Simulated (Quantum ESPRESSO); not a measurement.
# BN seen along its three axes

BN in the hexagonal space group P6₃/mmc, with a = 2.492 Å and c = 6.462 Å. This is the relaxed structure, by LDA in Quantum ESPRESSO.

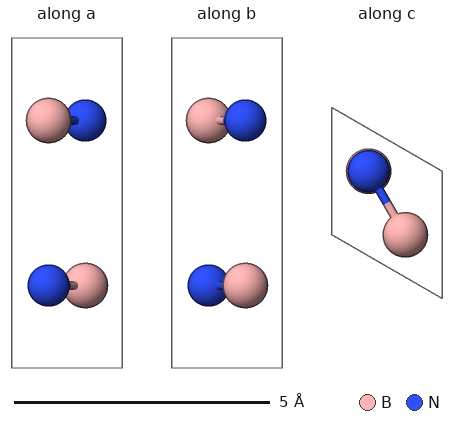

Down c the outline of the cell is a rhombus with angles of 60° and 120°, 2.49 Å on a side. The other two views show the cell's height c = 6.46 Å.

Atoms that lie behind one another merge in such a view: the 4 balls drawn show at 4 places down a, 4 places down b and 2 places down c.

Measured cost: 12 s on 8 MPI ranks of Intel Xeon at 2.60GHz (Ice Lake), shared host (Quantum ESPRESSO's pw.x, cell relaxation, LDA, BN, 4 atoms, k-mesh 9×9×4, cutoff 612.3 eV).

[This study's Quantum ESPRESSO runs used version 7.5.]
